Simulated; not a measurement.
# AlHClO (charge −1): single-point calculation

AlHClO, charge −1, computed with RKS wB97M-V/def2-TZVPPD.

The geometry comes from this level: PBE0-D4/def2-TZVPD.

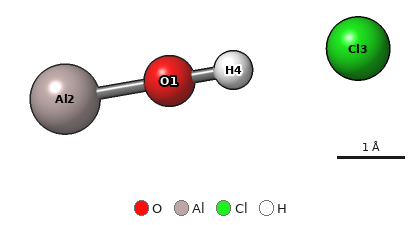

Figure 1. The structure as given in the input (ball-and-stick view, seen at a tilt; atoms are numbered from 1 in the order of the input). Sticks mark near contacts. Bond lengths as drawn: Al–O 1.64 Å and H–O 1.00 Å.

## Input file
```yaml
crystal:
  periodic: [false, false, false]
  atoms:
    - {symbol: O, position_ang: [-0.155406, -0.525195, 0.095738]}
    - {symbol: Al, position_ang: [0.966397, -0.243781, 1.259399]}
    - {symbol: Cl, position_ang: [-2.184813, -1.026854, -2.010108]}
    - {symbol: H, position_ang: [-0.841763, -0.694977, -0.616325]}
basis:
  gaussian: {orbitals: "def2-TZVPPD.json"}
total_charge: -1
hamiltonian: {xc: {name: wB97M-V}}
```

Run on 2 threads of Arm Neoverse V1, 95 GiB of memory available, shared host.

Launched with:
```bash
dft run in.yaml --threads 2 --pin off --events-out ev --progress --plain --max-ram 4352MiB
```

## Output
```
Functional definition: wB97M-V
  name "wB97M-V"
  cite "Mardirossian & Head-Gordon, J. Chem. Phys. 144, 214110 (2016) doi:10.1063/1.4952647"
  cite "Becke, J. Chem. Phys. 107, 8554 (1997) doi:10.1063/1.475007"
  cite "Vydrov & Van Voorhis, J. Chem. Phys. 133, 244103 (2010) doi:10.1063/1.3521275"
  # Of w^i u^j: cxij and so on, Table III.
  parameter omega = 0.3/bohr
  parameter cx = 0.15
  parameter cx01 = 1.007
  parameter cx10 = 0.259
  parameter css00 = 0.443
  parameter css04 = -1.437
  parameter css10 = -4.535
  parameter css20 = -3.390
  parameter css43 = 4.278
  parameter cos00 = 1.000
  parameter cos10 = 1.358
  parameter cos20 = 2.924
  parameter cos21 = -8.812
  parameter cos60 = -1.390
  parameter cos61 = 9.142
  parameter b = 6.0
  parameter c = 0.01
  gx(w, u) = 1 - cx + cx01*u + cx10*w
  gss(w, u) = css00 + css04*u^4 + css10*w + css20*w^2 + css43*w^4*u^3
  gos(w, u) = cos00 + cos10*w + (cos20 + cos21*u)*w^2 + (cos60 + cos61*u)*w^6
  exchange = spin_sum(e_x_unif_sr(omega)*gx(b97_w, b97_u_x)) + cx*exact_x_sr(omega) + exact_x_lr(omega)
  correlation = spin_sum(e_c_pw_mod_same_spin*gss(b97_w, b97_u_same))
      + integral(e_c_pw_mod_opposite_spin*gos(b97_w_opposite, b97_u_opposite)) + vv10(b, c)
871 factors; their error is unknown
215 factors; integrals over basis functions are off by at most 4.6e-5 eV
mean field evaluation 1: about -21185.3975 eV, gradient 2.2e1 eV
mean field evaluation 2: about -21185.2519 eV, gradient 2.8e1 eV
mean field evaluation 4: about -21186.4424 eV, gradient 1.0e0 eV
mean field evaluation 8: about -21186.4821 eV, gradient 1.3e-1 eV
mean field -21186.48216521 eV, -778.5888588582 hartree, gradient 7.2e-5 eV, S^2 0.000000; 0 other end points of the search recorded, 0 dependent functions left out
reference -21186.48221520 eV, -778.5888606951 hartree; 20, 20 occupied and 136, 136 virtual orbitals, 871 factors
Total energy: -21186.48221520 eV, -778.5888606951 hartree
```

## Results in brief

- outcome: converged
- total energy: −21186.4822 eV
- SCF solution under orbital rotations: stable
- wall time: 8.5 s (CPU time 15 s)
- peak memory: 0.37 GiB
